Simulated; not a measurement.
**Single-point calculation, with input and output: GeSe**

System: GeSe, multiplicity 3, SMILES [Ge-]#[Se+].
Method: UKS PBE-QIDH/cc-pVTZ.

The geometry comes from this level: PBE0-D4/def2-TZVP. Figures and captions count atoms from 1; the log counts them from 0 in places.

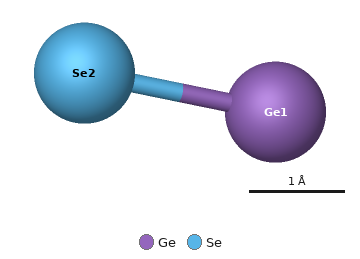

**Figure 1.** The input geometry (ball-and-stick view, seen at a tilt; atoms are numbered from 1 in the order of the input). Sticks mark near contacts. Bond lengths as drawn: Ge–Se 2.14 Å.

### Summary

| quantity | value |
| --- | --- |
| outcome | converged |
| total energy | −121834.4689 eV |
| mean-field energy | −121831.0756 eV |
| ⟨S²⟩ | 2.017 |
| SCF solution under orbital rotations | stable |
| largest force (length of the vector) | 4.468 eV/Å |
| dipole moment | 0.47 D |
| hardware | 4 threads of Arm Neoverse V1, 23 GiB of memory available, shared host |
| wall time | 9 s (CPU time 30 s) |
| peak memory | 0.24 GiB |

### The input
```yaml
crystal:
  periodic: [false, false, false]
  atoms:
    - {symbol: Ge, position_ang: [0.000000, -0.000000, -0.002836]}
    - {symbol: Se, position_ang: [-0.000000, 0.000000, 2.137465]}
basis:
  gaussian: {orbitals: cc-pVTZ}
magnetization: {spin_polarized: true, initial_magnetization: 2}
hamiltonian: {xc: {name: PBE-QIDH}}
output: {forces: true}
```

Launch command:
```bash
dft run in.yaml --threads 4 --pin off --events-out ev --progress --plain --max-ram 10444MiB
```

### The program's output
```
Functional definition: PBE-QIDH
  name "PBE-QIDH"
  cite "Brémond, Sancho-García, Pérez-Jiménez & Adamo, J. Chem. Phys. 141, 031101 (2014) doi:10.1063/1.4890314"
  cite "Perdew, Burke & Ernzerhof, Phys. Rev. Lett. 77, 3865 (1996) doi:10.1103/PhysRevLett.77.3865"
  parameter a = 3^(-1/3)
  parameter c = 1/3
  exchange = (1 - a)*pbe_x + a*exact_x
  correlation = (1 - c)*pbe_c + c*(mp2_os + mp2_ss)
570 factors; integrals over basis functions are off by at most 9.6e-4 eV
mean field evaluation 1: about -121829.9049 eV, gradient 9.0e0 eV
mean field evaluation 2: about -121829.9439 eV, gradient 9.0e0 eV
mean field evaluation 4: about -121830.6609 eV, gradient 1.6e0 eV
mean field evaluation 8: about -121830.6988 eV, gradient 1.5e-1 eV
mean field evaluation 16: about -121830.7008 eV, gradient 5.5e-3 eV
mean field evaluation 32: about -121830.7901 eV, gradient 1.5e0 eV
mean field -121831.07555723 eV, -4477.2094466594 hartree, gradient 4.7e-6 eV, S^2 2.017330; 5 other end points of the search recorded, 0 dependent functions left out
18 core orbitals not correlated: weight in the atoms' cores, before any rotation towards them, 1.000 or more for the frozen orbitals, at most 0.000 for the correlated occupied ones
reference -121831.07556562 eV, -4477.2094469675 hartree; 16, 14 occupied and 52, 54 virtual orbitals, 570 factors
second order -10.18002341 eV of doubles, -0.00000000 eV of singles
the calculation of the forces begins
Total energy: -121834.46890676 eV, -4477.3341499542 hartree
Atom 0 at     0.000000    -0.000000    -0.002836 Å, force    -0.000000    -0.000000    -4.468335 eV/Å
Atom 1 at    -0.000000     0.000000     2.137465 Å, force     0.000000     0.000000     4.468335 eV/Å
Dipole moment:    -0.000000     0.000000     0.097476 e Å
```

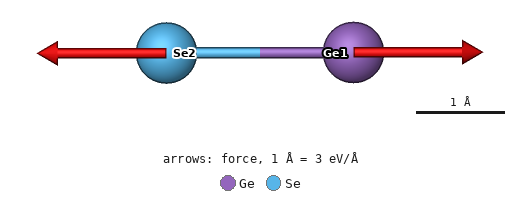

**Figure 2.** Forces on the atoms as red arrows (ball-and-stick view, seen on its broad side; atoms are numbered from 1 in the order of the input). The largest act on Se2 (4.47 eV/Å); Ge1 (4.47 eV/Å). The geometry is not a stationary point of this energy.
